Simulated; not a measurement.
# Geometry relaxation, with input and output: Zn₂Bi (part 1 of 2)

System: Zn₂Bi (Imma, 6 atoms in the cell).
Method: DFT PBE, scalar-relativistic, plane waves, PAW, no spin polarisation.

The structure derives from a Materials Project entry. It belongs to a series of runs on one base structure; here: Gd -> Bi on all its sites, cell and atoms relaxed.

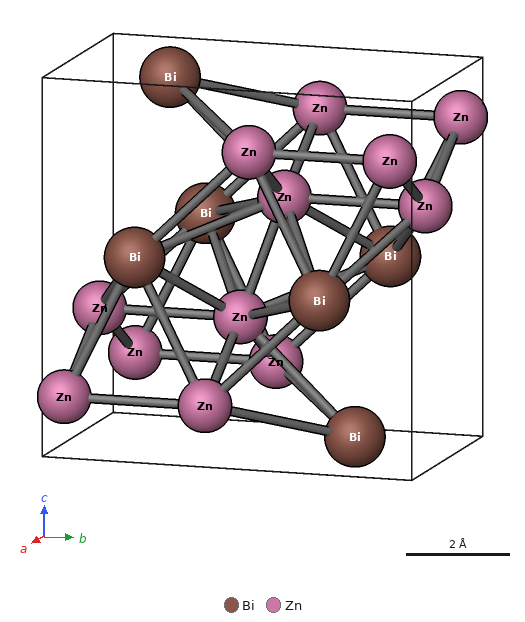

The structure as given in the input (ball-and-stick view of the cell 2 times as large as that of the calculation, set on its symmetry axes, seen slightly off an axis). An atom can appear more than once, as a periodic image. Near neighbours in the periodic cell (some may lie outside the picture): Bi has 12 Zn at 3.09 to 3.39 Å; Zn has 6 Bi at 3.09 to 3.39 Å and 4 Zn at 2.61 to 2.89 Å.

### Input file
```yaml
crystal:
  lattice:
    - [-2.2640527405, 3.7941364752, 3.7802183198]
    - [2.2640527405, -3.7941364752, 3.7802183198]
    - [2.2640527405, 3.7941364752, -3.7802183198]
  atoms:
    - { symbol: Bi, position: [0.2087736893, 0.4587736893, 0.75] }
    - { symbol: Bi, position: [0.7912263107, 0.5412263107, 0.25] }
    - { symbol: Zn, position: [0.3976462256, 0.83807325, 0.5595729756] }
    - { symbol: Zn, position: [0.6023537744, 0.16192675, 0.4404270244] }
    - { symbol: Zn, position: [0.2214997256, 0.16192675, 0.0595729756] }
    - { symbol: Zn, position: [0.7785002744, 0.83807325, 0.9404270244] }
basis:
  ecutwfc: 420
kpoints:
  mp_grid: { grid: [8, 8, 8] }
hamiltonian:
  xc: pbe
scf:
  occupations: { method: gaussian, width: 0.05 }
output:
  forces: true
  stress: true
  eigenvalues: true
relax:
  adjacent_minimum: "off"
  f_tol: 0.01
  max_steps: 50
  cell: { stress_tol: 0.1 }
```

Launched with:
```bash
dft run input.yaml --threads 8 --pin off --max-ram 14336MiB --backend cpu --events-out ev --progress --plain --runs-dir out
```

### Log
```
Engine: dft, x86_64-unknown-linux-gnu
Pseudopotentials: kind: paw
Pseudopotential: Bi, paw, valence charge 15, recommended cutoff 420 eV (normal), Bi.paw
Pseudopotential: Zn, paw, valence charge 12, recommended cutoff 420 eV (normal), Zn.paw
Functional definition: PBE
  parameter kappa = 0.804
  parameter beta = 0.06672455060314922
  exchange = pbe_x(kappa = kappa, mu = beta*pi^2/3)
  correlation = pbe_c(beta = beta)
Crystal: 6 atoms, lattice volume = 129.890 Å³
Basis set: ecut = 420 eV, 2563 PW (Γ), exchange–correlation on 80×80×80 points (8 copies of the dense FFT grid, shifted against one another)
Bands: 47, of which v1, the nominal top of the filled ones, is band 39 counted from 1 (38 counted from 0)
Symmetry: 8 space group operations
Space group: Imma (ITA 74), of the structure as read, at distance tolerance 5.1e-5 Å
k-points: 95 of 512
Non-local potential: Bi, projectors of the file, l = 0: 2, l = 1: 2, l = 2: 2, l = 3: 2
Non-local potential: Zn, projectors of the file, l = 0: 2, l = 1: 2, l = 2: 3, l = 3: 1
PAW form: soft (Blöchl's): semilocal exchange-correlation on the pseudo side does not see the compensation charge
PAW one-centre angular grid: Bi, 590 points (default); XC on 64 Gauss nodes
PAW one-centre angular grid: Zn, 590 points (default); XC on 64 Gauss nodes
Initial density: superposition of atomic densities (neutral atoms: chi_scale 0, normalization atom), corrected by the library's trained network
Initial wavefunctions: pseudopotential atomic-orbital guess
Functional: x = pbe(κ = 0.804, μ = 0.2195149727645171), c = pbe(β = 0.06672455060314922)
SCF iter   1: F=—  HF=-38068.337503 eV  |F-HF|=—  |Δ(HF+E_count)|=         —  Δρ=1.09e-3  dr2=1.34e-3  ethr=1.77e-3  ⟨swp⟩=8.4  Hψ=20692  notcnv=0  defer=31
preconditioner: auto → Kerker (q_TF=auto, 2.506 Å⁻¹)  [metal: Δε(μ)=0.014 eV  Ē_g=13.664 eV  σ=0.050 eV  W_gap=0.16  n_scr=36 (ndim 8)  ℏωp=28.8 eV  f_vac=0.000  D(μ)=2.42/eV (n_scr^D=16)]
SCF iter   2: F=—  HF=-38068.335726 eV  |F-HF|=—  |Δ(HF+E_count)|=   1.78e-3  Δρ=6.03e-4  dr2=4.57e-4  ethr=1.72e-6  ⟨swp⟩=2.2  Hψ=8833  notcnv=0  defer=67
SCF iter   3: F=—  HF=-38068.335923 eV  |F-HF|=—  |Δ(HF+E_count)|=   1.97e-4  Δρ=2.99e-4  dr2=1.41e-4  ethr=5.86e-7  ⟨swp⟩=3.0  Hψ=7168  notcnv=0  defer=67
SCF iter   4: F=—  HF=-38068.335935 eV  |F-HF|=—  |Δ(HF+E_count)|=   1.12e-5  Δρ=2.01e-4  dr2=3.56e-5  ethr=1.81e-7  ⟨swp⟩=2.0  Hψ=6853  notcnv=0  defer=67
SCF iter   5: F=—  HF=-38068.335919 eV  |F-HF|=—  |Δ(HF+E_count)|=   1.53e-5  Δρ=7.12e-5  dr2=8.22e-6  ethr=4.56e-8  ⟨swp⟩=2.0  Hψ=6266  notcnv=0  defer=67
SCF iter   6: F=—  HF=-38068.335920 eV  |F-HF|=—  |Δ(HF+E_count)|=   4.29e-7  Δρ=2.45e-5  dr2=7.60e-7  ethr=1.05e-8  ⟨swp⟩=2.0  Hψ=7985  notcnv=0  defer=67
SCF iter   7: F=-38068.335920 eV  HF=-38068.335920 eV  |F-HF|=4.73e-8  |Δ(HF+E_count)|=   1.26e-7  Δρ=7.20e-6  dr2=9.54e-8  ethr=1.28e-10  ⟨swp⟩=8.2  Hψ=22832  notcnv=0
SCF 1 converged in 7 iterations: F = -38068.335920 eV  dr2 = 9.54e-8
  greatest PAW one-centre occupation: 0.988 electrons in one spin orbital (limit 2), on the Bi atom at site 1 (counted from 0), in its partial waves of l = 2
relax step   1: F+E_penalty+E_count = -38068.33591958 eV  Δ(F+E_penalty+E_count) = +0.000e0 eV  max|allowed force component| = 6.924e-2 eV/Å  Δτ_max = 0.0000 Å  P = +0.064 GPa  Ω = 129.890 Å³  (7 SCF iters, dr2 threshold 1.00e-7 eV, accepted)
Crystal: 6 atoms, lattice volume = 130.390 Å³
Basis set: ecut = 420 eV, 2579 PW (Γ), exchange–correlation on 80×80×80 points (8 copies of the dense FFT grid, shifted against one another)
Initial density: handed on by an earlier stage of this run
Initial wavefunctions: those handed on with the density
iter 1 solved again at ethr=5.14e-7 eV; its pass at ethr=3.10e-3 eV (dr2=4.01e-4 eV) is discarded
SCF iter   1: F=—  HF=-38068.345108 eV  |F-HF|=—  |Δ(HF+E_count)|=         —  Δρ=5.27e-4  dr2=3.91e-4  ethr=5.14e-7  ⟨swp⟩=2.5  Hψ=24974  notcnv=0
preconditioner: auto → Kerker (q_TF=auto, 2.504 Å⁻¹)  [metal: Δε(μ)=0.024 eV  Ē_g=13.651 eV  σ=0.050 eV  W_gap=0.27  n_scr=36 (ndim 8)  ℏωp=28.7 eV  f_vac=0.000  D(μ)=2.36/eV (n_scr^D=16)]
SCF iter   2: F=—  HF=-38068.345049 eV  |F-HF|=—  |Δ(HF+E_count)|=   5.85e-5  Δρ=3.15e-4  dr2=1.66e-4  ethr=5.01e-7  ⟨swp⟩=1.0  Hψ=4465  notcnv=0
SCF iter   3: F=—  HF=-38068.345024 eV  |F-HF|=—  |Δ(HF+E_count)|=   2.58e-5  Δρ=9.85e-5  dr2=1.06e-5  ethr=2.13e-7  ⟨swp⟩=2.1  Hψ=8160  notcnv=0
SCF iter   4: F=—  HF=-38068.345021 eV  |F-HF|=—  |Δ(HF+E_count)|=   2.72e-6  Δρ=6.84e-5  dr2=5.03e-6  ethr=1.36e-8  ⟨swp⟩=2.0  Hψ=7018  notcnv=0
SCF iter   5: F=—  HF=-38068.345019 eV  |F-HF|=—  |Δ(HF+E_count)|=   1.70e-6  Δρ=2.05e-5  dr2=8.02e-7  ethr=6.45e-9  ⟨swp⟩=2.0  Hψ=6458  notcnv=0
SCF iter   6: F=-38068.345019 eV  HF=-38068.345019 eV  |F-HF|=3.58e-8  |Δ(HF+E_count)|=   2.12e-7  Δρ=5.03e-6  dr2=5.87e-8  ethr=7.69e-10  ⟨swp⟩=5.0  Hψ=15817  notcnv=0
SCF 2 converged in 6 iterations: F = -38068.345019 eV  dr2 = 5.87e-8
relax step   2: F+E_penalty+E_count = -38068.34501890 eV  Δ(F+E_penalty+E_count) = -9.099e-3 eV  max|allowed force component| = 3.094e-2 eV/Å  Δτ_max = 0.0134 Å  P = -0.195 GPa  Ω = 130.390 Å³  energy of the carried Pulay correction = -1.834e-4 eV  (6 SCF iters, dr2 threshold 6.00e-7 eV, accepted)
Crystal: 6 atoms, lattice volume = 130.012 Å³
Basis set: ecut = 420 eV, 2559 PW (Γ), exchange–correlation on 80×80×80 points (8 copies of the dense FFT grid, shifted against one another)
iter 1 solved again at ethr=2.52e-6 eV; its pass at ethr=3.10e-3 eV (dr2=1.97e-3 eV) is discarded
SCF iter   1: F=—  HF=-38068.351303 eV  |F-HF|=—  |Δ(HF+E_count)|=         —  Δρ=1.09e-3  dr2=1.88e-3  ethr=2.52e-6  ⟨swp⟩=2.1  Hψ=25576  notcnv=0
preconditioner: auto → Kerker (q_TF=auto, 2.506 Å⁻¹)  [metal: Δε(μ)=0.022 eV  Ē_g=13.669 eV  σ=0.050 eV  W_gap=0.24  n_scr=36 (ndim 8)  ℏωp=28.8 eV  f_vac=0.000  D(μ)=2.46/eV (n_scr^D=16)]
SCF iter   2: F=—  HF=-38068.351059 eV  |F-HF|=—  |Δ(HF+E_count)|=   2.44e-4  Δρ=6.07e-4  dr2=6.96e-4  ethr=2.41e-6  ⟨swp⟩=2.0  Hψ=7008  notcnv=0
SCF iter   3: F=—  HF=-38068.351026 eV  |F-HF|=—  |Δ(HF+E_count)|=   3.27e-5  Δρ=4.47e-4  dr2=2.12e-4  ethr=8.92e-7  ⟨swp⟩=2.0  Hψ=7076  notcnv=0
SCF iter   4: F=—  HF=-38068.350941 eV  |F-HF|=—  |Δ(HF+E_count)|=   8.54e-5  Δρ=1.24e-4  dr2=1.95e-5  ethr=2.72e-7  ⟨swp⟩=2.0  Hψ=7019  notcnv=0
SCF iter   5: F=—  HF=-38068.350937 eV  |F-HF|=—  |Δ(HF+E_count)|=   3.91e-6  Δρ=2.03e-5  dr2=1.03e-6  ethr=2.50e-8  ⟨swp⟩=2.0  Hψ=7183  notcnv=0
SCF iter   6: F=-38068.350937 eV  HF=-38068.350937 eV  |F-HF|=1.81e-8  |Δ(HF+E_count)|=   5.15e-8  Δρ=7.35e-6  dr2=8.15e-8  ethr=7.69e-10  ⟨swp⟩=7.1  Hψ=22323  notcnv=0
SCF 3 converged in 6 iterations: F = -38068.350937 eV  dr2 = 8.15e-8
relax step   3: F+E_penalty+E_count = -38068.35093691 eV  Δ(F+E_penalty+E_count) = -5.918e-3 eV  max|allowed force component| = 7.631e-2 eV/Å  Δτ_max = 0.0263 Å  P = +0.065 GPa  Ω = 130.012 Å³  energy of the carried Pulay correction = -4.485e-5 eV  (6 SCF iters, dr2 threshold 6.00e-7 eV, accepted)
Crystal: 6 atoms, lattice volume = 130.581 Å³
Basis set: ecut = 420 eV, 2567 PW (Γ), exchange–correlation on 80×80×80 points (8 copies of the dense FFT grid, shifted against one another)
iter 1 solved again at ethr=1.36e-5 eV; its pass at ethr=3.10e-3 eV (dr2=1.06e-2 eV) is discarded
SCF iter   1: F=—  HF=-38068.359262 eV  |F-HF|=—  |Δ(HF+E_count)|=         —  Δρ=1.95e-3  dr2=9.99e-3  ethr=1.36e-5  ⟨swp⟩=2.4  Hψ=24416  notcnv=0
preconditioner: auto → Kerker (q_TF=auto, 2.504 Å⁻¹)  [metal: Δε(μ)=0.005 eV  Ē_g=13.679 eV  σ=0.050 eV  W_gap=0.05  n_scr=36 (ndim 8)  ℏωp=28.7 eV  f_vac=0.000  D(μ)=2.23/eV (n_scr^D=16)]
SCF iter   2: F=—  HF=-38068.357725 eV  |F-HF|=—  |Δ(HF+E_count)|=   1.54e-3  Δρ=1.16e-3  dr2=3.96e-3  ethr=1.28e-5  ⟨swp⟩=1.0  Hψ=4465  notcnv=0
SCF iter   3: F=—  HF=-38068.356990 eV  |F-HF|=—  |Δ(HF+E_count)|=   7.35e-4  Δρ=4.97e-4  dr2=3.00e-4  ethr=5.08e-6  ⟨swp⟩=2.0  Hψ=8140  notcnv=0
SCF iter   4: F=—  HF=-38068.356888 eV  |F-HF|=—  |Δ(HF+E_count)|=   1.02e-4  Δρ=2.53e-4  dr2=7.81e-5  ethr=3.84e-7  ⟨swp⟩=2.0  Hψ=7028  notcnv=0
SCF iter   5: F=—  HF=-38068.356864 eV  |F-HF|=—  |Δ(HF+E_count)|=   2.43e-5  Δρ=7.15e-5  dr2=1.28e-5  ethr=1.00e-7  ⟨swp⟩=2.0  Hψ=6395  notcnv=0
SCF iter   6: F=—  HF=-38068.356862 eV  |F-HF|=—  |Δ(HF+E_count)|=   1.73e-6  Δρ=1.92e-5  dr2=7.83e-7  ethr=1.64e-8  ⟨swp⟩=3.0  Hψ=8181  notcnv=0
SCF iter   7: F=-38068.356862 eV  HF=-38068.356862 eV  |F-HF|=2.17e-8  |Δ(HF+E_count)|=   5.34e-9  Δρ=6.09e-6  dr2=7.32e-8  ethr=4.67e-10  ⟨swp⟩=7.2  Hψ=21978  notcnv=0
SCF 4 converged in 7 iterations: F = -38068.356862 eV  dr2 = 7.32e-8
relax step   4: F+E_penalty+E_count = -38068.35686226 eV  Δ(F+E_penalty+E_count) = -5.925e-3 eV  max|allowed force component| = 5.283e-2 eV/Å  Δτ_max = 0.0507 Å  P = +0.045 GPa  Ω = 130.581 Å³  energy of the carried Pulay correction = -2.530e-4 eV  (7 SCF iters, dr2 threshold 3.64e-7 eV, accepted)
Crystal: 6 atoms, lattice volume = 131.190 Å³
Basis set: ecut = 420 eV, 2587 PW (Γ), exchange–correlation on 80×80×80 points (8 copies of the dense FFT grid, shifted against one another)
iter 1 solved again at ethr=8.02e-6 eV; its pass at ethr=3.10e-3 eV (dr2=6.26e-3 eV) is discarded
SCF iter   1: F=—  HF=-38068.358082 eV  |F-HF|=—  |Δ(HF+E_count)|=         —  Δρ=1.48e-3  dr2=5.64e-3  ethr=8.02e-6  ⟨swp⟩=2.3  Hψ=24265  notcnv=0
preconditioner: auto → Kerker (q_TF=auto, 2.502 Å⁻¹)  [metal: Δε(μ)=0.006 eV  Ē_g=13.684 eV  σ=0.050 eV  W_gap=0.06  n_scr=36 (ndim 8)  ℏωp=28.6 eV  f_vac=0.000  D(μ)=2.25/eV (n_scr^D=16)]
SCF iter   2: F=—  HF=-38068.357139 eV  |F-HF|=—  |Δ(HF+E_count)|=   9.43e-4  Δρ=8.81e-4  dr2=2.26e-3  ethr=7.23e-6  ⟨swp⟩=1.0  Hψ=4466  notcnv=0
SCF iter   3: F=—  HF=-38068.356652 eV  |F-HF|=—  |Δ(HF+E_count)|=   4.87e-4  Δρ=2.56e-4  dr2=1.04e-4  ethr=2.90e-6  ⟨swp⟩=2.0  Hψ=8169  notcnv=0
SCF iter   4: F=—  HF=-38068.356625 eV  |F-HF|=—  |Δ(HF+E_count)|=   2.71e-5  Δρ=2.14e-4  dr2=4.59e-5  ethr=1.33e-7  ⟨swp⟩=2.0  Hψ=7028  notcnv=0
SCF iter   5: F=—  HF=-38068.356602 eV  |F-HF|=—  |Δ(HF+E_count)|=   2.23e-5  Δρ=5.03e-5  dr2=5.98e-6  ethr=5.89e-8  ⟨swp⟩=2.0  Hψ=6945  notcnv=0
SCF iter   6: F=—  HF=-38068.356602 eV  |F-HF|=—  |Δ(HF+E_count)|=   3.70e-7  Δρ=2.08e-5  dr2=6.62e-7  ethr=7.66e-9  ⟨swp⟩=2.0  Hψ=7219  notcnv=0
SCF iter   7: F=-38068.356602 eV  HF=-38068.356602 eV  |F-HF|=1.25e-8  |Δ(HF+E_count)|=   9.79e-9  Δρ=5.54e-6  dr2=6.16e-8  ethr=2.24e-10  ⟨swp⟩=7.1  Hψ=23083  notcnv=0
SCF 5 converged in 7 iterations: F = -38068.356602 eV  dr2 = 6.16e-8
relax step   5: F+E_penalty+E_count = -38068.35660196 eV  Δ(F+E_penalty+E_count) = +2.603e-4 eV  max|allowed force component| = 3.360e-2 eV/Å  Δτ_max = 0.0450 Å  P = -0.003 GPa  Ω = 131.190 Å³  energy of the carried Pulay correction = -4.750e-4 eV  (7 SCF iters, dr2 threshold 1.74e-7 eV, rejected (line search))
Crystal: 6 atoms, lattice volume = 130.890 Å³
Basis set: ecut = 420 eV, 2571 PW (Γ), exchange–correlation on 80×80×80 points (8 copies of the dense FFT grid, shifted against one another)
iter 1 solved again at ethr=2.22e-6 eV; its pass at ethr=3.10e-3 eV (dr2=1.73e-3 eV) is discarded
SCF iter   1: F=—  HF=-38068.359289 eV  |F-HF|=—  |Δ(HF+E_count)|=         —  Δρ=8.54e-4  dr2=1.84e-3  ethr=2.22e-6  ⟨swp⟩=2.2  Hψ=24122  notcnv=0
preconditioner: auto → Kerker (q_TF=auto, 2.503 Å⁻¹)  [metal: Δε(μ)=0.008 eV  Ē_g=13.685 eV  σ=0.050 eV  W_gap=0.09  n_scr=36 (ndim 8)  ℏωp=28.7 eV  f_vac=0.000  D(μ)=2.23/eV (n_scr^D=16)]
SCF iter   2: F=—  HF=-38068.359011 eV  |F-HF|=—  |Δ(HF+E_count)|=   2.78e-4  Δρ=5.19e-4  dr2=8.11e-4  ethr=2.22e-6  ⟨swp⟩=1.0  Hψ=4466  notcnv=0
SCF iter   3: F=—  HF=-38068.358893 eV  |F-HF|=—  |Δ(HF+E_count)|=   1.18e-4  Δρ=2.59e-4  dr2=5.94e-5  ethr=1.04e-6  ⟨swp⟩=2.0  Hψ=8170  notcnv=0
SCF iter   4: F=—  HF=-38068.358861 eV  |F-HF|=—  |Δ(HF+E_count)|=   3.26e-5  Δρ=1.33e-4  dr2=1.88e-5  ethr=7.61e-8  ⟨swp⟩=2.0  Hψ=6997  notcnv=0
SCF iter   5: F=—  HF=-38068.358859 eV  |F-HF|=—  |Δ(HF+E_count)|=   1.96e-6  Δρ=3.67e-5  dr2=6.14e-6  ethr=2.42e-8  ⟨swp⟩=2.0  Hψ=7795  notcnv=0
SCF iter   6: F=—  HF=-38068.358858 eV  |F-HF|=—  |Δ(HF+E_count)|=   4.49e-7  Δρ=1.53e-5  dr2=9.98e-7  ethr=7.87e-9  ⟨swp⟩=2.0  Hψ=4877  notcnv=0
SCF iter   7: F=—  HF=-38068.358858 eV  |F-HF|=—  |Δ(HF+E_count)|=   1.35e-7  Δρ=3.63e-6  dr2=3.62e-8  ethr=1.28e-9  ⟨swp⟩=2.8  Hψ=7867  notcnv=0
SCF iter   8: F=—  HF=-38068.358858 eV  |F-HF|=—  |Δ(HF+E_count)|=   2.87e-9  Δρ=8.53e-7  dr2=1.65e-9  ethr=4.65e-11  ⟨swp⟩=2.0  Hψ=7223  notcnv=0
SCF iter   9: F=-38068.358858 eV  HF=-38068.358858 eV  |F-HF|=4.37e-11  |Δ(HF+E_count)|=  4.37e-11  Δρ=2.78e-7  dr2=1.92e-10  ethr=1.00e-12  ⟨swp⟩=5.1  Hψ=19634  notcnv=0
SCF 6 converged in 9 iterations: F = -38068.358858 eV  dr2 = 1.92e-10
relax step   6: F+E_penalty+E_count = -38068.35885805 eV  Δ(F+E_penalty+E_count) = -1.996e-3 eV  max|allowed force component| = 6.222e-3 eV/Å  Δτ_max = 0.0219 Å  P = +0.004 GPa  Ω = 130.890 Å³  energy of the carried Pulay correction = -3.658e-4 eV  (9 SCF iters, accepted)
Initial wavefunctions: pseudopotential atomic-orbital guess (no wavefunctions were taken with the density)
iter 1 solved again at ethr=7.09e-8 eV; its pass at ethr=3.10e-3 eV (dr2=5.53e-5 eV) is discarded
SCF iter   1: F=—  HF=-38068.357846 eV  |F-HF|=—  |Δ(HF+E_count)|=         —  Δρ=3.75e-4  dr2=4.19e-6  ethr=7.09e-8  ⟨swp⟩=3.5  Hψ=33817  notcnv=0
preconditioner: auto → Kerker (q_TF=auto, 2.503 Å⁻¹)  [metal: Δε(μ)=0.004 eV  Ē_g=13.684 eV  σ=0.050 eV  W_gap=0.05  n_scr=36 (ndim 8)  ℏωp=28.7 eV  f_vac=0.000  D(μ)=2.23/eV (n_scr^D=16)]
SCF iter   2: F=—  HF=-38068.358811 eV  |F-HF|=—  |Δ(HF+E_count)|=   9.65e-4  Δρ=1.90e-4  dr2=1.09e-6  ethr=5.37e-9  ⟨swp⟩=2.0  Hψ=5001  notcnv=0
SCF iter   3: F=—  HF=-38068.359149 eV  |F-HF|=—  |Δ(HF+E_count)|=   3.39e-4  Δρ=6.08e-6  dr2=2.10e-8  ethr=1.39e-9  ⟨swp⟩=2.1  Hψ=5148  notcnv=0
SCF iter   4: F=—  HF=-38068.359149 eV  |F-HF|=—  |Δ(HF+E_count)|=   1.18e-8  Δρ=1.32e-6  dr2=1.15e-9  ethr=2.70e-11  ⟨swp⟩=2.0  Hψ=7227  notcnv=0
SCF iter   5: F=-38068.359149 eV  HF=-38068.359149 eV  |F-HF|=4.37e-11  |Δ(HF+E_count)|=   2.41e-9  Δρ=3.89e-7  dr2=1.80e-10  ethr=1.00e-12  ⟨swp⟩=5.6  Hψ=19375  notcnv=0
SCF 7 converged in 5 iterations: F = -38068.359149 eV  dr2 = 1.80e-10
relax step   7: F+E_penalty+E_count = -38068.35914925 eV  Δ(F+E_penalty+E_count) = -2.912e-4 eV  max|allowed force component| = 6.184e-3 eV/Å  Δτ_max = 0.0000 Å  P = +0.005 GPa  Ω = 130.890 Å³  stress off target by 3.72e-2 GPa  SCF on the basis re-selected at this cell (its energy is not comparable with the rows above)  (5 SCF iters)
```

Run time: the PBE cell relaxation behind this (6 atoms in its input) took 20 s (wall time) on 8 threads of Intel Xeon 6975P-C (Granite Rapids), with a peak memory of 0.97 GiB. The host was shared with other jobs. The program was a development build.
